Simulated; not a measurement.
## Bands by layer and vacuum level of the (100) face of CsCl-type AlCo (8-atom slab)

Aim: the bands that angle-resolved photoemission would see on the (100) face of CsCl-type AlCo (8-atom slab), and the vacuum level.

Program: an electronic-structure code. Level of theory: DFT, PBE, plane-wave PAW, default files, scalar-relativistic. Results are calculated unless marked as measured.

**1. Starting point**

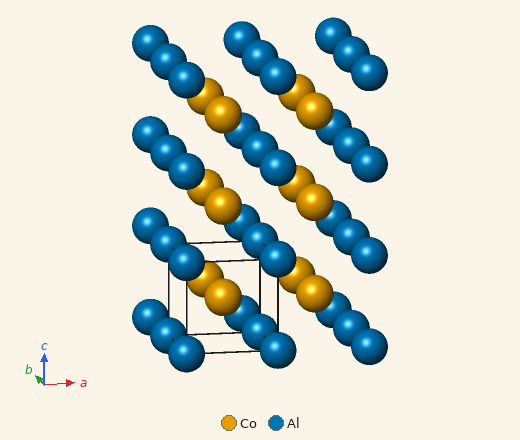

Start, viewed slightly off an axis; cobalt orange, aluminium blue. 2×2×3 cells are drawn. Some periodic images of atoms are drawn too.

Coordinates:

```cif
data_structure
_symmetry_space_group_name_H-M 'P 1'
_symmetry_Int_Tables_number 1
_cell_length_a 2.8194
_cell_length_b 2.8194
_cell_length_c 2.8194
_cell_angle_alpha 90.000
_cell_angle_beta 90.000
_cell_angle_gamma 90.000
_cell_volume 22.41
loop_
_atom_site_label
_atom_site_type_symbol
_atom_site_fract_x
_atom_site_fract_y
_atom_site_fract_z
_atom_site_occupancy
Co1 Co 0.50000 0.50000 0.50000 1
Al2 Al 0.00000 0.00000 0.00000 1
```

**2. The crystal that the slab is cut from**

The crystal itself, as given and without relaxation, is the reference for what the surface changes.

input.yaml reads:

```yaml
crystal:
  lattice:
    - [2.81940321, 0.0, 0.0]
    - [0.0, 2.81940321, 0.0]
    - [0.0, 0.0, 2.81940321]
  atoms:
    - { symbol: Co, position: [0.5, 0.5, 0.5], spin: 2.0 }
    - { symbol: Al, position: [0.0, 0.0, 0.0] }
magnetization:
  spin_polarized: true
kpoints:
  mp_grid: { grid: [14, 14, 14] }
scf:
  occupations: { method: fermi_dirac, width: 0.05 }
  n_extra_bands: 12
hamiltonian:
  xc: pbe
  pseudopotentials: { kind: paw }
output:
  forces: true
  stress: true
  efg: { contact_densities: true }
  dos:
    projected: true
    de: 0.05
    e_range: [-30, 12]
    nscf_kmesh: { grid: [20, 20, 20] }
```

On the command line:

```sh
$ dft run input.yaml --threads 4 --pin off --max-ram 12288MiB --backend cpu --events-out ev --progress --plain --runs-dir out
```

Numbers of over 12 decimals in the logs are rounded to 6 here.

The program printed:

```text
scf.n_extra_bands = 12 over 10 filled bands (N_el = 20.0): the run solves 22 bands
Engine: dft, x86_64-unknown-linux-gnu
Pseudopotentials: kind: paw
Pseudopotential: Co, paw, valence charge 17, recommended cutoff 420 eV (normal), Co.paw
Pseudopotential: Al, paw, valence charge 3, recommended cutoff 420 eV (normal), Al.paw
Functional definition: PBE
  parameter kappa = 0.804
  parameter beta = 0.066725
  exchange = pbe_x(kappa = kappa, mu = beta*pi^2/3)
  correlation = pbe_c(beta = beta)
Crystal: 2 atoms, lattice volume = 22.412 Å³
Basis set: ecut = 420 eV, 461 PW (Γ), exchange–correlation on 40×40×40 points (8 copies of the dense FFT grid, shifted against one another)
Bands: 22, of which v1, the nominal top of the filled ones, is band 10 counted from 1 (9 counted from 0)
Symmetry: 48 space group operations
Space group: Pm-3m (ITA 221), of the structure as read, at distance tolerance 2.8e-5 Å
Magnetic group: BNS 221.92 (UNI 1594), of the structure as read, at distance tolerance 2.8e-5 Å
k-points: 120 of 2744
Non-local potential: Co, projectors of the file, l = 0: 3, l = 1: 2, l = 2: 3, l = 3: 1
Non-local potential: Al, projectors of the file, l = 0: 2, l = 1: 2, l = 2: 1
PAW form: soft (Blöchl's): semilocal exchange-correlation on the pseudo side does not see the compensation charge
PAW one-centre angular grid: Co, 590 points (default); XC on 64 Gauss nodes
PAW one-centre angular grid: Al, 110 points (default); XC on 64 Gauss nodes
Initial density: superposition of atomic densities (chi_scale 0.1, normalization cell)
Starting moments: Σ|m| = 2 μB on 1 of 2 sites
Initial wavefunctions: pseudopotential atomic-orbital guess
Functional: x = pbe(κ = 0.804, μ = 0.219515), c = pbe(β = 0.066725)
SCF iter   1: F=—  HF=-5664.406427 eV  |F-HF|=—  |Δ(HF+E_count)|=         —  Δρ=2.35e-1 (↑2.35e-1 ↓1.18e-1)  dr2=2.18e0  dr2_m=6.16e0  M=0.116 μB ∫|m|=0.258 μB  β_m=0.30  ethr=3.10e-3  ⟨swp⟩=5.2  Hψ=22371  notcnv=0  defer=268
Mixer restart at iter 1: flushing history
preconditioner: auto → none  [metal: Δε(μ)=0.012 eV  Ē_g=17.334 eV  σ=0.050 eV  W_gap=0.06  n_scr=6 (ndim 8)  ℏωp=27.2 eV  f_vac=0.000  D(μ)=0.89/eV (n_scr^D=6)  sad-step TF]
SCF iter   2: F=—  HF=-5663.516578 eV  |F-HF|=—  |Δ(HF+E_count)|=   8.90e-1  Δρ=1.36e-1 (↑1.16e-1 ↓1.36e-1)  dr2=2.49e-1  dr2_m=3.20e0  M=0.110 μB ∫|m|=0.209 μB  β_m=0.52  ethr=3.10e-3  ⟨swp⟩=2.5  Hψ=10491  notcnv=0  defer=1190
SCF iter   3: F=—  HF=-5665.402574 eV  |F-HF|=—  |Δ(HF+E_count)|=    1.89e0  Δρ=1.24e-1 (↑1.24e-1 ↓2.70e-2)  dr2=2.87e0  dr2_m=5.56e-1  M=0.067 μB ∫|m|=0.135 μB  β_m=0.49  ethr=1.24e-3  ⟨swp⟩=3.0  Hψ=11631  notcnv=0  defer=1183
SCF iter   4: F=—  HF=-5664.776324 eV  |F-HF|=—  |Δ(HF+E_count)|=   6.26e-1  Δρ=1.48e-2 (↑8.62e-3 ↓1.48e-2)  dr2=7.46e-2  dr2_m=2.10e-3  M=0.032 μB ∫|m|=0.069 μB  β_m=0.74  ethr=1.24e-3  ⟨swp⟩=2.3  Hψ=11405  notcnv=0  defer=1186
SCF iter   5: F=—  HF=-5664.828237 eV  |F-HF|=—  |Δ(HF+E_count)|=   5.19e-2  Δρ=1.53e-2 (↑1.07e-2 ↓1.53e-2)  dr2=9.65e-2  dr2_m=1.13e-3  M=0.019 μB ∫|m|=0.041 μB  β_m=0.87  ethr=3.73e-4  ⟨swp⟩=2.0  Hψ=7795  notcnv=0  defer=1191
SCF iter   6: F=—  HF=-5664.826202 eV  |F-HF|=—  |Δ(HF+E_count)|=   2.04e-3  Δρ=3.59e-3 (↑3.59e-3 ↓2.12e-3)  dr2=5.01e-3  dr2_m=1.18e-4  M=0.005 μB ∫|m|=0.010 μB  β_m=0.79  ethr=3.73e-4  ⟨swp⟩=2.5  Hψ=8542  notcnv=0  defer=1197
SCF iter   7: F=—  HF=-5664.826336 eV  |F-HF|=—  |Δ(HF+E_count)|=   1.34e-4  Δρ=1.65e-3 (↑1.65e-3 ↓3.84e-4)  dr2=5.56e-4  dr2_m=8.89e-5  M=0.004 μB ∫|m|=0.009 μB  β_m=0.89  ethr=2.50e-5  ⟨swp⟩=1.0  Hψ=6831  notcnv=0  defer=1197
SCF iter   8: F=—  HF=-5664.826314 eV  |F-HF|=—  |Δ(HF+E_count)|=   2.16e-5  Δρ=3.85e-4 (↑3.85e-4 ↓9.58e-5)  dr2=4.21e-5  dr2_m=4.80e-6  M=0.001 μB ∫|m|=0.002 μB  β_m=0.89  ethr=2.78e-6  ⟨swp⟩=1.0  Hψ=5285  notcnv=0  defer=1197
SCF iter   9: F=—  HF=-5664.826341 eV  |F-HF|=—  |Δ(HF+E_count)|=   2.65e-5  Δρ=5.99e-5 (↑5.99e-5 ↓4.61e-5)  dr2=2.13e-6  dr2_m=1.23e-8  M=0.000 μB ∫|m|=0.000 μB  β_m=0.94  ethr=2.11e-7  ⟨swp⟩=1.0  Hψ=5285  notcnv=0  defer=1197
SCF iter  10: F=—  HF=-5664.826341 eV  |F-HF|=—  |Δ(HF+E_count)|=   3.90e-7  Δρ=1.26e-5 (↑1.26e-5 ↓3.48e-6)  dr2=3.95e-8  dr2_m=4.61e-9  M=0.000 μB ∫|m|=0.000 μB  β_m=0.93  ethr=1.06e-8  ⟨swp⟩=1.3  Hψ=5664  notcnv=0  defer=1197
SCF iter  11: F=—  HF=-5664.826341 eV  |F-HF|=—  |Δ(HF+E_count)|=   4.33e-9  Δρ=9.16e-7 (↑7.97e-7 ↓9.16e-7)  dr2=2.99e-10  dr2_m=5.73e-12  M=0.000 μB ∫|m|=0.000 μB  β_m=0.96  ethr=1.97e-10  ⟨swp⟩=2.2  Hψ=7347  notcnv=0  defer=1197
SCF iter  12: F=-5664.826341 eV  HF=-5664.826341 eV  |F-HF|=2.73e-12  |Δ(HF+E_count)|=  3.00e-11  Δρ=4.06e-8 (↑3.45e-8 ↓4.06e-8)  dr2=4.36e-13  dr2_m=1.69e-13  M=0.000 μB ∫|m|=0.000 μB  ethr=1.50e-12  ⟨swp⟩=6.3  Hψ=21828  notcnv=0
SCF 1 converged in 12 iterations: F = -5664.826341 eV  dr2 = 4.36e-13
  greatest PAW one-centre occupation: 1.000 electrons in one spin orbital (limit 2), on the Co atom at site 0 (counted from 0), in its partial waves of l = 1
WARN: the starting moments were not kept: the SCF closed with an absolute magnetisation of 7.1e-7 μB, where they sum to 2 μB in size (1 site). That is at most 0.1 of that sum. Measured as dr2_m measures the in/out step, that magnetisation stands 1.0e-12 eV from none, at or under the dr2_threshold of 1.0e-7 eV: it is no larger than a step whose dr2_m would equal this threshold. The system may hold no moment; this SCF  [...]
NSCF: frozen V_eff on 286 k-points
SCF converged after 12 iterations
Magnetization: 0.0000 μB (10.0000 up, 10.0000 down)
Absolute magnetization: 0.0000 μB (∫|ρ↑−ρ↓|, with the PAW one-centre terms)
Spin contamination: 0.0000 ħ² per cell (⟨S²⟩ above its minimum at these occupations)
Per-site moments (μB) at R_I (Å): [(5.646652727929015e-7, 1.007191), (-2.1149269477120864e-9, 1.007191)]
Free energy (F): -5664.826341 eV
Harris-Foulkes:  -5664.826341 eV  (|F-HF|=2.73e-12)
Internal energy: -5664.820106 eV  (E = F + TS)
E sigma→0 (E₀):  -5664.823223 eV
Entropy (-TS):   -0.006235 eV (-3.117 meV/atom)
Fermi energy:    15.066567 eV
--- Per-component energies (eV) ---
  E_band       = -274.239065
  E_kinetic    = 484.967496
  E_local      = -3632.407526  (includes V_loc(G=0)·N_el)
  E_nonlocal   = 466.546854
  E_hartree    = 1570.935906
  E_xc         = -201.390058
  E_vxc        = -237.666932  (∫ρ·V_xc dr)
  E_paw        = -1985.424625  (= ΣΔE_a)
  E_vpaw       = -497.550836  (= ΣTr[D̂ρ^β])
  E_aug_tail   = 0.000109  (compensation charges beyond the density's cutoff)
  E_ewald      = -2368.048262
  E_smearing   = -0.006235  (= −TS)
  E_closure    = 0.000000  (closes the sum)
  Σ components = -5664.826341   (vs F -5664.826341, Δ=0.00e0)
--- Forces (eV/Å), atoms counted from 1 ---
  atom   1  Co     0.00000000     0.00000000    -0.00000000
  atom   2  Al     0.00000000     0.00000000     0.00000000
  max |Σ_I F_I| component: 5.47e-29 eV/Å
--- Stress (GPa, compression-positive) ---
        6.655360       0.000000      -0.000000
       -0.000000       6.655360       0.000000
        0.000000       0.000000       6.655360
  P = ⅓ Tr σ = 6.6554 GPa (66.554 kbar)
--- PAW observables at the nuclei: V_zz in 10²¹ V/m², potentials from the cell's mean, atoms counted from 1 ---
  atom   1  Co V_zz =    -0.000000   η = 0.0000   by run symmetry: forbidden
            electrostatic potential = -3390.450288 V   contact ρ = 114689.732343 e/Å³   contact ρ_s (e/Å³): all electrons -0.000002, valence -0.000001
  atom   2  Al V_zz =    -0.000000   η = 0.0000   by run symmetry: forbidden
            electrostatic potential = -1237.523551 V   contact ρ = 10083.392948 e/Å³   contact ρ_s (e/Å³): all electrons +0.000000, valence +0.000000
--- Band table (eV; the first three rows and the last of 240) ---
  k-point 0 ↑: bands = [... 6 lower, 11.9316, 14.1786, 14.1786, 14.1786, 21.1570, 21.1570, 21.1570, 23.8831, ... 8 higher]
  k-point 1 ↑: bands = [... 6 lower, 11.9599, 14.1237, 14.1237, 14.1845, 20.2161, 21.2952, 21.2952, 23.8660, ... 8 higher]
  k-point 2 ↑: bands = [... 6 lower, 12.0407, 13.9765, 13.9765, 14.2009, 18.6609, 21.6929, 21.6929, 23.8156, ... 8 higher]
  k-point 119 ↓: bands = [... 6 lower, 10.9477, 14.8575, 14.8575, 17.3910, 17.3910, 17.3910, 19.4654, 20.5696, ... 8 higher]
```

Run time: 12 s. Hardware: 4 threads of Intel Xeon Platinum 8259CL at 2.50GHz (Skylake/Cascade Lake), shared host; peak memory 0.5 GiB.

This step gave:

```
free energy                                    : -5664.8263 eV
energy at zero smearing                        : -5664.8232 eV
smearing term TS                               : 0.006235 eV
Fermi energy                                   : 15.07 eV
symmetry operations                            : 48
pressure                                       : 6.655 GPa
zero of energy                                 : Fermi level
share of occupied states in no projected shell : 0.0153 of the occupied states in the window
DOS at the Fermi level                         : 0.6145 states/eV/cell
```

The DOS has structure finer than the step of the table below, so its rows give means over 2 eV, whole bins alone (the curve runs from -12.8 to 11.9 eV). Peaks (eV: height): total -3.0: 3.02, -1.5: 6.71, 0.2: 2.56, 9.9: 1.13; Co 3d -3.0: 2.20, -1.5: 6.21, 0.2: 2.07; Al 3p -3.9: 0.672, -2.9: 0.815, 0.2: 0.355, 6.2: 0.441; Al 3s -5.5: 0.193, 4.3: 0.292; Co 4s -4.0: 0.104, 0.2: 0.0945, 3.2: 0.226, 7.4: 0.132.

* holds the states left over by the projection beside any projected weight of its own. DOS against E, zero at the Fermi level; means over each step; values in states/eV/cell:

| E (eV) | total | Co 3d | Al 3p | Al 3s | Co 4s | Co 4p* |
| --- | --- | --- | --- | --- | --- | --- |
| -10 | 0.174 | 0.00132 | 0.0554 | 0.0574 | 0.0590 | 0.00129 |
| -8 | 0.331 | 0.0171 | 0.141 | 0.111 | 0.0572 | 0.00472 |
| -6 | 0.568 | 0.143 | 0.209 | 0.169 | 0.0387 | 0.00808 |
| -4 | 1.23 | 0.694 | 0.395 | 0.0731 | 0.0506 | 0.0176 |
| -2 | 3.22 | 2.84 | 0.275 | 0.00658 | 0.0399 | 0.0602 |
| 0 | 1.06 | 0.808 | 0.171 | 0.0170 | 0.0273 | 0.0343 |
| 2 | 0.424 | 0.150 | 0.158 | 0.0276 | 0.0389 | 0.0503 |
| 4 | 0.810 | 0.160 | 0.213 | 0.198 | 0.132 | 0.107 |
| 6 | 0.849 | 0.0886 | 0.364 | 0.160 | 0.0996 | 0.136 |
| 8 | 0.791 | 0.0406 | 0.307 | 0.0681 | 0.113 | 0.262 |
| 10 | 0.865 | 0.0205 | 0.219 | 0.0427 | 0.0728 | 0.510 |

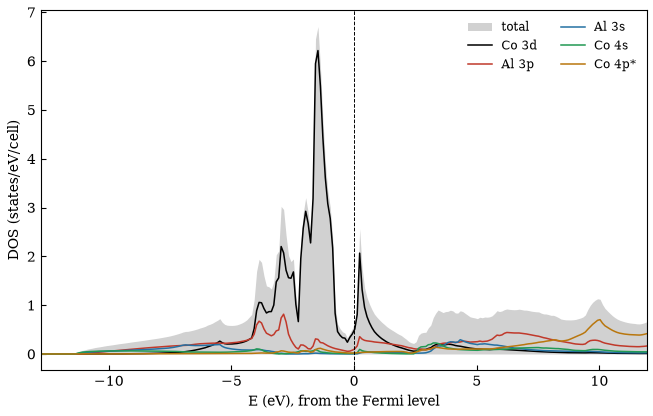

DOS against E.

The spectra weight each projected shell by its atomic cross section (Dirac–Hartree–Slater) and angular factor, for unpolarised light with the analyser at 54.7° from the beam. Broadening, on top of any smearing of the DOS itself: a Gaussian of 0.2 eV and a Lorentzian of 0.2 eV plus 0.03 times the binding energy (full widths), Fermi edge at 300 K. Curves are cut 10 eV under the photon energy, above any shell that the free atom's threshold puts out of reach, or at the lower edge of the window: 11.2 eV at 21.2 eV, 12.8 eV at 60 eV, 12.8 eV at 1486.7 eV, 12.8 eV at 2984.3 eV and 12.8 eV at 5414.7 eV. Dipole terms alone, which is rough above 3 keV; no background, satellites or final-state effects.

How the area divides among the shells (%):

| shell | 21.2 eV | 60 eV | 1486.7 eV | 2984.3 eV | 5414.7 eV |
| --- | --- | --- | --- | --- | --- |
| Co 4s | 0.4 | 0.2 | 3.6 | 10.2 | 22.2 |
| Co 3d | 94.6 | 97.1 | 88.0 | 74.1 | 53.2 |
| Al 3s | 2.1 | 0.9 | 6.1 | 12.9 | 21.7 |
| Al 3p | 2.6 | 1.8 | 1.9 | 2.1 | 2.0 |

At this lattice the functional leaves a pressure of 6.7 GPa, which widens the bands against the functional's own equilibrium. The starting moments died away, so the state found is non-magnetic. At the Fermi level the DOS is 0.61 states/eV a cell, and on the broadened curves Co 3d holds 78 % of the total there.

[end of part 1 of 4]

[Logs are printed without paths, hosts, clocks, repeated set-up lines and the standing remarks that a program may print on its own settings, such as how far it seeks lower states.]

[Hosts, paths, dates, database ids (printed as entryN), source tags and the programs' standing remarks are cut or masked in the printed files.]

[Maps of the electrostatic potential energy from the program leave out the sawtooth potential of an applied field or a dipole correction, so their vacuum need not be flat; work functions include it.]
